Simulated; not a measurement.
**Charge state −1 of H_i (bond centre, by O) in VO2F (Cc)**

Aim: the structure, spin and electronic states of H_i (bond centre, by O) in VO2F (Cc) with charge −1. The model is a cell of 64 host atoms with 1 H put in.

Method: plane-wave PAW DFT, PBEsol; relaxation and single points of a defect supercell at fixed charge in a uniform background.

## 1. The structure

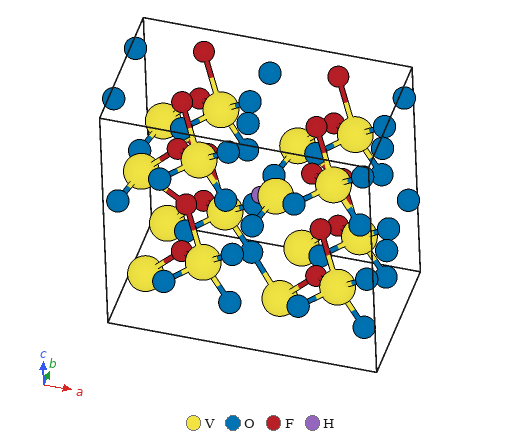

The cell as given, slightly off an axis (vanadium yellow, oxygen blue, fluorine red, hydrogen purple). Bonds to atoms that aren't drawn are left out. Some periodic images of atoms are drawn too.

The cell holds 65 atoms: 16 V, 32 O, 16 F and 1 H. Its edges and angles: a = 10.492 Å, b = 10.492 Å, c = 10.358 Å, α = 119.4°, β = 119.4°, γ = 58.5°. It derives from VO2F (space group Cc). Nearest the centre at fractional (0.547, 0.451, 0.603): H65 at 0.00 Å, V42 at 0.84 Å, O30 at 0.93 Å, O44 at 1.86 Å, O45 at 1.95 Å, F48 at 2.36 Å, O59 at 2.37 Å, V17 at 2.73 Å. The cell carries charge −1.

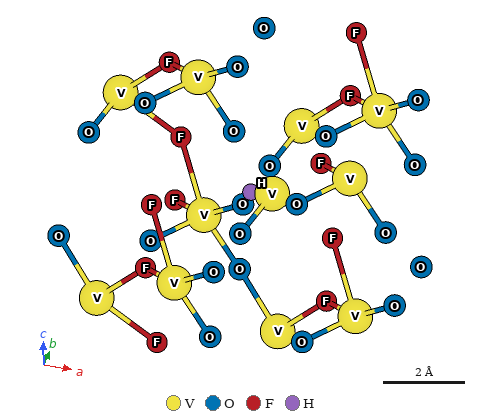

The atoms within 5 Å of the centre. Bonds to atoms that aren't drawn are left out.

Screening for the image-charge correction: ε∞ = principal values (4.32, 4.78, 6.43), ε0 = principal values (7.47, 17.42, 45.45), from a response run on this crystal (DFPT, PBEsol) at that run's own cell.

The cell's shortest repeat is 10.3 Å.

## 2. Relaxing the atoms, PBEsol

Each atom starts 0.05 Å or so off its site in a random direction. Forces are taken at one point at (¼, ¼, ¼). The cell holds 1 electron more than the neutral one, with a uniform background that keeps it neutral on the whole.

A first try with fixed occupations did not converge (149 cycles in all, 98 s). This run has a Fermi–Dirac width of 0.01 eV.

Input file qm1.relax_smeared/input.yaml:

```yaml
crystal:
  lattice:
    - [9.1549039, -5.12504429, -0.00491974]
    - [9.1549039, 5.12504429, -0.00491974]
    - [-5.82112496, 0.0, 8.56778155]
  atoms:
    - { symbol: V, position: [0.38322631, 0.11783034, 0.39806361] }
    - { symbol: V, position: [0.11783034, 0.38322631, 0.14806361] }
    - { symbol: O, position: [0.24473451, 0.04972783, 0.30481959] }
    - { symbol: O, position: [-0.00486438, 0.51556765, 0.27941629] }
    - { symbol: O, position: [0.04972783, 0.24473451, 0.05481959] }
    - { symbol: O, position: [0.51556765, -0.00486438, 0.02941629] }
    - { symbol: F, position: [0.27176588, 0.30079637, 0.33587651] }
    - { symbol: F, position: [0.30079637, 0.27176588, 0.08587651] }
    - { symbol: V, position: [0.38322631, 0.11783034, 0.89806361] }
    - { symbol: V, position: [0.11783034, 0.38322631, 0.64806361] }
    - { symbol: O, position: [0.24473451, 0.04972783, 0.80481959] }
    - { symbol: O, position: [-0.00486438, 0.51556765, 0.77941629] }
    - { symbol: O, position: [0.04972783, 0.24473451, 0.55481959] }
    - { symbol: O, position: [0.51556765, -0.00486438, 0.52941629] }
    - { symbol: F, position: [0.27176588, 0.30079637, 0.83587651] }
    - { symbol: F, position: [0.30079637, 0.27176588, 0.58587651] }
    - { symbol: V, position: [0.38322631, 0.61783034, 0.39806361] }
    - { symbol: V, position: [0.11783034, 0.88322631, 0.14806361] }
    - { symbol: O, position: [0.24473451, 0.54972783, 0.30481959] }
    - { symbol: O, position: [-0.00486438, 1.01556765, 0.27941629] }
    - { symbol: O, position: [0.04972783, 0.74473451, 0.05481959] }
    - { symbol: O, position: [0.51556765, 0.49513562, 0.02941629] }
    - { symbol: F, position: [0.27176588, 0.80079637, 0.33587651] }
    - { symbol: F, position: [0.30079637, 0.77176588, 0.08587651] }
    - { symbol: V, position: [0.38322631, 0.61783034, 0.89806361] }
    - { symbol: V, position: [0.11783034, 0.88322631, 0.64806361] }
    - { symbol: O, position: [0.24473451, 0.54972783, 0.80481959] }
    - { symbol: O, position: [-0.00486438, 1.01556765, 0.77941629] }
    - { symbol: O, position: [0.04972783, 0.74473451, 0.55481959] }
    - { symbol: O, position: [0.51556765, 0.49513562, 0.52941629] }
    - { symbol: F, position: [0.27176588, 0.80079637, 0.83587651] }
    - { symbol: F, position: [0.30079637, 0.77176588, 0.58587651] }
    - { symbol: V, position: [0.88322631, 0.11783034, 0.39806361] }
    - { symbol: V, position: [0.61783034, 0.38322631, 0.14806361] }
    - { symbol: O, position: [0.74473451, 0.04972783, 0.30481959] }
    - { symbol: O, position: [0.49513562, 0.51556765, 0.27941629] }
    - { symbol: O, position: [0.54972783, 0.24473451, 0.05481959] }
    - { symbol: O, position: [1.01556765, -0.00486438, 0.02941629] }
    - { symbol: F, position: [0.77176588, 0.30079637, 0.33587651] }
    - { symbol: F, position: [0.80079637, 0.27176588, 0.08587651] }
    - { symbol: V, position: [0.88322631, 0.11783034, 0.89806361] }
    - { symbol: V, position: [0.61783034, 0.38322631, 0.64806361] }
    - { symbol: O, position: [0.74473451, 0.04972783, 0.80481959] }
    - { symbol: O, position: [0.49513562, 0.51556765, 0.77941629] }
    - { symbol: O, position: [0.54972783, 0.24473451, 0.55481959] }
    - { symbol: O, position: [1.01556765, -0.00486438, 0.52941629] }
    - { symbol: F, position: [0.77176588, 0.30079637, 0.83587651] }
    - { symbol: F, position: [0.80079637, 0.27176588, 0.58587651] }
    - { symbol: V, position: [0.88322631, 0.61783034, 0.39806361] }
    - { symbol: V, position: [0.61783034, 0.88322631, 0.14806361] }
    - { symbol: O, position: [0.74473451, 0.54972783, 0.30481959] }
    - { symbol: O, position: [0.49513562, 1.01556765, 0.27941629] }
    - { symbol: O, position: [0.54972783, 0.74473451, 0.05481959] }
    - { symbol: O, position: [1.01556765, 0.49513562, 0.02941629] }
    - { symbol: F, position: [0.77176588, 0.80079637, 0.33587651] }
    - { symbol: F, position: [0.80079637, 0.77176588, 0.08587651] }
    - { symbol: V, position: [0.88322631, 0.61783034, 0.89806361] }
    - { symbol: V, position: [0.61783034, 0.88322631, 0.64806361] }
    - { symbol: O, position: [0.74473451, 0.54972783, 0.80481959] }
    - { symbol: O, position: [0.49513562, 1.01556765, 0.77941629] }
    - { symbol: O, position: [0.54972783, 0.74473451, 0.55481959] }
    - { symbol: O, position: [1.01556765, 0.49513562, 0.52941629] }
    - { symbol: F, position: [0.77176588, 0.80079637, 0.83587651] }
    - { symbol: F, position: [0.80079637, 0.77176588, 0.58587651] }
    - { symbol: H, position: [0.546725, 0.450603, 0.603337] }
  host:
    repeats: [2, 2, 2]
    atoms:
      - { symbol: V, position: [0.76645262, 0.23566067, 0.79612723] }
      - { symbol: V, position: [0.23566067, 0.76645262, 0.29612723] }
      # ... 6 more atoms of the perfect host
total_charge: -1
basis:
  ecutwfc: 420
  xc_grid: 2
hamiltonian:
  xc: pbesol
kpoints:
  mp_grid: { grid: [1, 1, 1], shift: [0.25, 0.25, 0.25] }
scf:
  occupations: { method: fermi_dirac, width: 0.01 }
  max_iter: 100
output:
  forces: true
  charged_corrections:
    epsilon: [[5.36, 0.0, -1.05], [0.0, 4.78, 0.0], [-1.05, 0.0, 5.39]]
    static_epsilon: [[25.77, 0.0, -18.98], [0.0, 17.42, 0.0], [-18.98, 0.0, 27.15]]
    defect_position: [0.546725, 0.450603, 0.603337]
relax:
  f_tol: 0.02
  max_steps: 80
  random_displacement: { amplitude: 0.05, seed: 9353 }
checkpoint:
  write: "../qm1.relax_smeared.run"
  compress: false
  write_wavefunctions: true
  write_every: 100000
```

Run with:

```console
dft run input.yaml --threads 4 --pin off --max-ram 7536MiB --backend cpu --events-out ev --progress --plain --runs-dir out
```

Numbers of over 12 decimals in the logs are rounded to 6 here.

Log:

```text
[... repeated set-up lines and file paths are left out, and long positions are rounded to six places ...]
Engine: dft, x86_64-unknown-linux-gnu
Pseudopotentials: kind: paw
Pseudopotential: V, paw, valence charge 13, recommended cutoff 420 eV (normal), V.paw
Pseudopotential: O, paw, valence charge 6, recommended cutoff 420 eV (normal), O.paw
Pseudopotential: F, paw, valence charge 7, recommended cutoff 420 eV (normal), F.paw
Pseudopotential: H, paw, valence charge 1, recommended cutoff 420 eV (normal), H.paw
Functional definition: PBEsol
  exchange = pbesol_x
  correlation = pbesol_c
Crystal: 65 atoms, lattice volume = 803.695 Å³
Basis set: ecut = 420 eV, 15709 PW (Γ), exchange–correlation on 144×144×144 points (8 copies of the dense FFT grid, shifted against one another)
Bands: 322, of which v1, the nominal top of the filled ones, is band 257 counted from 1 (256 counted from 0)
Symmetry: 1 space group operations
k-points: 1
Non-local potential: V, projectors of the file, l = 0: 3, l = 1: 2, l = 2: 3, l = 3: 1
Non-local potential: O, projectors of the file, l = 0: 2, l = 1: 2, l = 2: 1
Non-local potential: F, projectors of the file, l = 0: 2, l = 1: 2, l = 2: 1
Non-local potential: H, projectors of the file, l = 0: 2, l = 1: 1
PAW form: soft (Blöchl's): semilocal exchange-correlation on the pseudo side does not see the compensation charge
PAW frozen core: V, regenerated for the run's functional, and the local potential with it (the file was generated under x = pbe(κ = 0.804, μ = 0.219515), c = pbe(β = 0.066725))
PAW frozen core: O, regenerated for the run's functional, and the local potential with it (the file was generated under x = pbe(κ = 0.804, μ = 0.219515), c = pbe(β = 0.066725))
PAW frozen core: F, regenerated for the run's functional, and the local potential with it (the file was generated under x = pbe(κ = 0.804, μ = 0.219515), c = pbe(β = 0.066725))
PAW one-centre angular grid: V, 590 points (default); XC on 64 Gauss nodes
PAW one-centre angular grid: O, 110 points (default); XC on 64 Gauss nodes
PAW one-centre angular grid: F, 110 points (default); XC on 64 Gauss nodes
PAW one-centre angular grid: H, 110 points (default); XC on 64 Gauss nodes
Initial density: superposition of atomic densities (neutral atoms scaled as one to the charged cell's electrons: chi_scale 0, normalization atom), corrected by the library's trained network
Initial wavefunctions: pseudopotential atomic-orbital guess
Functional: x = pbesol(κ = 0.804, μ = 0.123457), c = pbesol(β = 0.046)
SCF iter   1: F=—  HF=-76944.455131 eV  |F-HF|=—  |Δ(HF+E_count)|=         —  Δρ=3.95e-2  dr2=1.55e1  ethr=1.77e-3  ⟨swp⟩=6.0  Hψ=1156  notcnv=0  defer=34
preconditioner: auto → Resta (q_TF=auto, 2.532 Å⁻¹)  ε∞=7.2  [insulator: Δε(μ)=0.884 eV  Ē_g=10.319 eV  σ=0.010 eV  W_gap=1.00  n_scr=210 (ndim 8)  ℏωp=25.7 eV  f_vac=0.194  D(μ)=0.00/eV (n_scr^D=0)  ε∞_Penn≈7.2]
SCF iter   2: F=—  HF=-76945.941665 eV  |F-HF|=—  |Δ(HF+E_count)|=    1.49e0  Δρ=5.03e-2  dr2=2.97e1  ethr=1.77e-3  ⟨swp⟩=3.0  Hψ=619  notcnv=0  defer=60
SCF iter   3: F=—  HF=-76942.991136 eV  |F-HF|=—  |Δ(HF+E_count)|=    2.95e0  Δρ=1.96e-2  dr2=4.17e0  ethr=1.77e-3  ⟨swp⟩=3.0  Hψ=626  notcnv=0  defer=54
SCF iter   4: F=—  HF=-76942.693608 eV  |F-HF|=—  |Δ(HF+E_count)|=   2.98e-1  Δρ=9.06e-3  dr2=9.84e-1  ethr=8.12e-4  ⟨swp⟩=4.0  Hψ=529  notcnv=0  defer=54
SCF iter   5: F=—  HF=-76942.685530 eV  |F-HF|=—  |Δ(HF+E_count)|=   8.08e-3  Δρ=2.17e-2  dr2=7.07e0  ethr=1.91e-4  ⟨swp⟩=2.0  Hψ=375  notcnv=0  defer=60  recentre
SCF iter   6: F=—  HF=-76942.677677 eV  |F-HF|=—  |Δ(HF+E_count)|=   7.85e-3  Δρ=1.09e-2  dr2=1.69e0  ethr=1.91e-4  ⟨swp⟩=5.0  Hψ=512  notcnv=0  defer=60
SCF iter   7: F=—  HF=-76942.600058 eV  |F-HF|=—  |Δ(HF+E_count)|=   7.76e-2  Δρ=5.12e-3  dr2=4.73e-1  ethr=1.91e-4  ⟨swp⟩=2.0  Hψ=374  notcnv=0  defer=60
SCF iter   8: F=—  HF=-76942.602033 eV  |F-HF|=—  |Δ(HF+E_count)|=   1.98e-3  Δρ=1.22e-2  dr2=2.27e0  ethr=9.20e-5  ⟨swp⟩=4.0  Hψ=270  notcnv=0  defer=60  recentre
SCF iter   9: F=—  HF=-76942.593363 eV  |F-HF|=—  |Δ(HF+E_count)|=   8.67e-3  Δρ=4.77e-3  dr2=3.91e-1  ethr=9.20e-5  ⟨swp⟩=4.0  Hψ=415  notcnv=0  defer=60
SCF iter  10: F=—  HF=-76942.591397 eV  |F-HF|=—  |Δ(HF+E_count)|=   1.97e-3  Δρ=4.92e-3  dr2=4.01e-1  ethr=7.61e-5  ⟨swp⟩=2.0  Hψ=377  notcnv=0  defer=55
SCF iter  11: F=—  HF=-76942.583533 eV  |F-HF|=—  |Δ(HF+E_count)|=   7.86e-3  Δρ=2.92e-3  dr2=1.49e-1  ethr=7.61e-5  ⟨swp⟩=2.0  Hψ=268  notcnv=0  defer=55
SCF iter  12: F=—  HF=-76942.580884 eV  |F-HF|=—  |Δ(HF+E_count)|=   2.65e-3  Δρ=7.39e-4  dr2=1.05e-2  ethr=2.90e-5  ⟨swp⟩=2.0  Hψ=272  notcnv=0  defer=55
SCF iter  13: F=—  HF=-76942.581393 eV  |F-HF|=—  |Δ(HF+E_count)|=   5.09e-4  Δρ=1.57e-3  dr2=3.97e-2  ethr=2.04e-6  ⟨swp⟩=4.0  Hψ=281  notcnv=0  defer=55
SCF iter  14: F=—  HF=-76942.580929 eV  |F-HF|=—  |Δ(HF+E_count)|=   4.64e-4  Δρ=3.09e-4  dr2=1.42e-3  ethr=2.04e-6  ⟨swp⟩=2.0  Hψ=276  notcnv=0  defer=55
SCF iter  15: F=—  HF=-76942.580834 eV  |F-HF|=—  |Δ(HF+E_count)|=   9.44e-5  Δρ=2.98e-4  dr2=1.43e-3  ethr=2.76e-7  ⟨swp⟩=1.0  Hψ=322  notcnv=0  defer=55
SCF iter  16: F=—  HF=-76942.580837 eV  |F-HF|=—  |Δ(HF+E_count)|=   3.08e-6  Δρ=2.75e-4  dr2=1.28e-3  ethr=2.76e-7  ⟨swp⟩=2.0  Hψ=268  notcnv=0  defer=55
[...]
relax step  10: F+E_penalty+E_count = -76961.28066067 eV  Δ(F+E_penalty+E_count) = -9.226e-2 eV  max|allowed force component| = 3.062e-1 eV/Å  Δτ_max = 0.1531 Å  (12 SCF iters, dr2 threshold 5.36e-5 eV, accepted)
relax step  11: F+E_penalty+E_count = -76961.36690041 eV  Δ(F+E_penalty+E_count) = -8.624e-2 eV  max|allowed force component| = 3.753e-1 eV/Å  Δτ_max = 0.1984 Å  (15 SCF iters, dr2 threshold 1.80e-5 eV, accepted)
relax step  12: F+E_penalty+E_count = -76961.38283271 eV  Δ(F+E_penalty+E_count) = -1.593e-2 eV  max|allowed force component| = 7.300e-1 eV/Å  Δτ_max = 0.2000 Å  (16 SCF iters, dr2 threshold 4.73e-5 eV, accepted)
relax step  13: F+E_penalty+E_count = -76961.44078083 eV  Δ(F+E_penalty+E_count) = -5.795e-2 eV  max|allowed force component| = 2.708e-1 eV/Å  Δτ_max = 0.0688 Å  (14 SCF iters, dr2 threshold 1.00e-4 eV, accepted)
relax step  14: F+E_penalty+E_count = -76961.42852907 eV  Δ(F+E_penalty+E_count) = +1.225e-2 eV  max|allowed force component| = 2.218e-1 eV/Å  Δτ_max = 0.0619 Å  (21 SCF iters, dr2 threshold 1.01e-5 eV, rejected (line search))
relax step  15: F+E_penalty+E_count = -76961.45302828 eV  Δ(F+E_penalty+E_count) = -1.225e-2 eV  max|allowed force component| = 1.424e-1 eV/Å  Δτ_max = 0.0300 Å  (22 SCF iters, accepted)
relax step  16: F+E_penalty+E_count = -76961.45710705 eV  Δ(F+E_penalty+E_count) = -4.079e-3 eV  max|allowed force component| = 9.058e-2 eV/Å  Δτ_max = 0.0277 Å  (17 SCF iters, dr2 threshold 2.79e-6 eV, accepted)
relax step  17: F+E_penalty+E_count = -76961.45910886 eV  Δ(F+E_penalty+E_count) = -2.002e-3 eV  max|allowed force component| = 3.929e-2 eV/Å  Δτ_max = 0.0111 Å  (16 SCF iters, dr2 threshold 2.27e-6 eV, accepted)
[...]
relax step  18: F+E_penalty+E_count = -76961.45953558 eV  Δ(F+E_penalty+E_count) = -4.267e-4 eV  max|allowed force component| = 1.595e-2 eV/Å  Δτ_max = 0.0035 Å  (18 SCF iters, accepted)
NSCF: frozen V_eff on 1 k-points
the band table was solved once a step of the walk had ended and its energy, with any forces and stress, was formed, with the checks that follow a solve (1141 applications of the Hamiltonian). They found nothing against the state; [...]
SCF converged after 18 iterations
Free energy (F): -76961.459536 eV
Harris-Foulkes:  -76961.459536 eV  (|F-HF|=5.89e-8)
Internal energy: -76961.439385 eV  (E = F + TS)
E sigma→0 (E₀):  -76961.449460 eV
Entropy (-TS):   -0.020151 eV (-0.310 meV/atom)
Fermi energy:    5.384045 eV
--- Per-component energies (eV) ---
  E_band       = -6324.891382
  E_kinetic    = 14242.421491
  E_local      = -50368.105051  (includes V_loc(G=0)·N_el)
  E_nonlocal   = 1933.427323
  E_hartree    = 20176.987729
  E_xc         = -5645.453473
  E_vxc        = -7229.434239  (∫ρ·V_xc dr)
  E_paw        = -25295.653988  (= ΣΔE_a)
  E_vpaw       = -5257.288384  (= ΣTr[D̂ρ^β])
  E_aug_tail   = 0.113579  (compensation charges beyond the density's cutoff)
  E_ewald      = -32009.380155
  E_core_change = 4.203161  (= ΣΔE_core)
  E_smearing   = -0.020151  (= −TS)
  E_closure    = 0.000000  (closes the sum)
  E_deformation_potential = -13.161548  (in the stress; not in F)
  Σ components = -76961.459536   (vs F -76961.459536, Δ=0.00e0)
--- Forces (eV/Å), atoms counted from 1 ---
  atom   1  V      0.01017244    -0.00358171    -0.00023446
  atom   2  V      0.00094286    -0.00013806    -0.00393235
  [... 14 atoms left out ...]
  atom  17  V      0.00271442     0.00303006    -0.01015744
  [... 12 atoms left out ...]
  atom  30  O      0.00017958    -0.00281803     0.00332235
  [... 1 atom left out ...]
  atom  32  F     -0.00105471    -0.00255699    -0.00207283
  [... 9 atoms left out ...]
  atom  42  V     -0.00492374    -0.00280999    -0.00073625
  [... 1 atom left out ...]
  atom  44  O     -0.00175340     0.00496274     0.00292184
  atom  45  O      0.00256533     0.00162095     0.00085462
  [... 1 atom left out ...]
  atom  47  F     -0.00022756     0.00049305     0.00014642
  atom  48  F      0.00318034    -0.00226105    -0.00392175
  [... 10 atoms left out ...]
  atom  59  O      0.00632830    -0.00427640     0.00334592
  [... 5 atoms left out ...]
  atom  65  H      0.00083206     0.00477444     0.00142265
  max |Σ_I F_I| component: 1.36e-4 eV/Å
--- Charged-cell corrections in eV (Makov–Payne, q = -1.000 e, ε = [[25.770, 0.000, -18.980], [0.000, 17.420, 0.000], [-18.980, 0.000, 27.150]]) ---
  F (periodic)     = -76961.459536  (uncorrected; the corrections below are reported, never added to it)
  E_corr1          = +0.114289  (monopole, q²α_M/2ε̄L, of the cell on which ε is isotropic)
  F Makov-Payne    = -76961.345246  (F + E_corr1; no measured alignment; for a localised charge, not one spread in a band: unchecked)
  no potential alignment in this run, which stands beside a crystal: run the host's input off dft write-host-input, and read the two finished runs by dft place-levels (neither reads a slab, a wire or a sheet, whose cell leaves a vacuum)
--- Band table (eV) ---
  k-point 0: bands = ["-60.2958", "-60.2922", "-60.2901", "-60.2809", [... 314 left out ...] "9.1935", "9.5409", "9.7228", "9.7805"]
--- Relaxed structure (18 steps of the walk, 17 accepted, 0 SCFs on fresh bases) ---
  F+E_penalty+E_count = -76961.45953558 eV   max|allowed force component| = 1.595e-2 eV/Å
  atoms:
    - { symbol: V, position: [0.385810, 0.113409, 0.397329] }
    - { symbol: V, position: [0.118490, 0.381353, 0.147902] }
    [... 14 atoms left out ...]
    - { symbol: V, position: [0.384751, 0.615825, 0.399877] }
    [... 12 atoms left out ...]
    - { symbol: O, position: [0.480255, 0.545728, 0.577269] }
    [... 1 atom left out ...]
    - { symbol: F, position: [0.262641, 0.802245, 0.541984] }
    [... 9 atoms left out ...]
    - { symbol: V, position: [0.624673, 0.376741, 0.668593] }
    [... 1 atom left out ...]
    - { symbol: O, position: [0.531255, 0.481748, 0.808064] }
    - { symbol: O, position: [0.544885, 0.247802, 0.550714] }
    [... 1 atom left out ...]
    - { symbol: F, position: [0.807575, 0.259009, 0.795271] }
    - { symbol: F, position: [0.758224, 0.304680, 0.545246] }
    [... 10 atoms left out ...]
    - { symbol: O, position: [0.752541, 0.542528, 0.807729] }
    [... 5 atoms left out ...]
    - { symbol: H, position: [0.423300, 0.630324, 0.653448] }
```

Elapsed: 4.1 min, on 4 threads of Intel Xeon Platinum 8223CL at 3.00GHz (Skylake/Cascade Lake), shared host; peak memory 1.8 GiB; 15 min of CPU time.

(Part 1 of 2 ends here.)

[Logs are printed without paths, hosts, clocks, repeated set-up lines and the standing remarks that a program may print on its own settings, such as how far it seeks lower states.]

[Hosts, paths, dates, database ids (printed as entryN), source tags and the programs' standing remarks are cut or masked in the printed files.]

[A defect's name tells the site on which it was built; relaxed atoms can leave that site.]

[For some hosts the program warned that the k-mesh of the response run may be too coarse for force constants and the static dielectric constant; such warnings are not shown here.]
